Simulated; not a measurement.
## Run report: C$_{3}$H$_{3}$F, single-point calculation

- system: C$_{3}$H$_{3}$F
- method: RKS B3LYP-D4/def2-TZVPP

The geometry comes from this level: PBE0-D4/def2-TZVP.

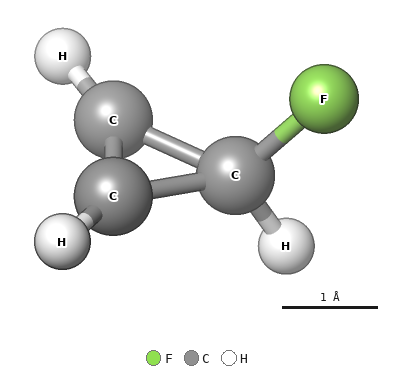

Fig. 1: The structure as given in the input (ball-and-stick view, seen at a tilt). Bond lengths as drawn: C–C 1.30 to 1.46 Å, C–F 1.39 Å and C–H 1.08 to 1.09 Å.

Summary

| quantity | value |
| --- | --- |
| outcome | converged |
| total energy | −5876.7027 eV |
| mean-field energy | −5876.5496 eV |
| dispersion energy | −0.1531 eV |
| SCF solution under orbital rotations | stable |
| hardware | 2 threads of Arm Neoverse V1, 23 GiB of memory available, shared host |
| wall time | 1.9 s (CPU time 3.6 s) |
| peak memory | 0.27 GiB |

Input file
```yaml
crystal:
  periodic: [false, false, false]
  atoms:
    - {symbol: F, position_ang: [1.115070, -1.495960, 0.926941]}
    - {symbol: C, position_ang: [-0.192275, 0.009442, -0.488257]}
    - {symbol: C, position_ang: [0.222138, 0.740470, 0.503618]}
    - {symbol: C, position_ang: [1.080597, -0.372954, 0.113657]}
    - {symbol: H, position_ang: [-0.947922, -0.214376, -1.222931]}
    - {symbol: H, position_ang: [0.057677, 1.559547, 1.183993]}
    - {symbol: H, position_ang: [2.050388, -0.271110, -0.366578]}
basis:
  gaussian: {orbitals: def2-TZVPP}
hamiltonian: {xc: {name: B3LYP}, dispersion: d4}
```

Launched with:
```bash
dft run in.yaml --threads 2 --pin off --events-out ev --progress --plain --max-ram 4352MiB
```

Log
```
Functional definition: B3LYP
  name "B3LYP"
  cite "Stephens, Devlin, Chabalowski & Frisch, J. Phys. Chem. 98, 11623 (1994) doi:10.1021/j100096a001"
  cite "Becke, Phys. Rev. A 38, 3098 (1988) doi:10.1103/PhysRevA.38.3098"
  cite "Lee, Yang & Parr, Phys. Rev. B 37, 785 (1988) doi:10.1103/PhysRevB.37.785"
  cite "Vosko, Wilk & Nusair, Can. J. Phys. 58, 1200 (1980) doi:10.1139/p80-159"
  parameter a0 = 0.2
  parameter ax = 0.72
  parameter ac = 0.81
  exchange = (1 - a0 - ax)*slater_x + ax*b88_x + a0*exact_x
  correlation = (1 - ac)*vwn_rpa_c + ac*lyp_c
873 factors; their error is unknown
mean field evaluation 1: about -5870.8285 eV, gradient 5.1e1 eV
mean field evaluation 2: about -5869.0821 eV, gradient 5.7e1 eV
mean field evaluation 4: about -5876.5423 eV, gradient 1.9e0 eV
mean field evaluation 8: about -5876.5483 eV, gradient 4.3e-2 eV
mean field evaluation 16: about -5876.5493 eV, gradient 3.3e-5 eV
mean field -5876.54934099 eV, -215.9592050131 hartree, gradient 3.3e-5 eV, S^2 0.000000; 0 other end points of the search recorded, 0 dependent functions left out
reference -5876.54955524 eV, -215.9592128866 hartree; 15, 15 occupied and 151, 151 virtual orbitals, 873 factors
Total energy: -5876.70265397 eV, -215.9648391612 hartree
```
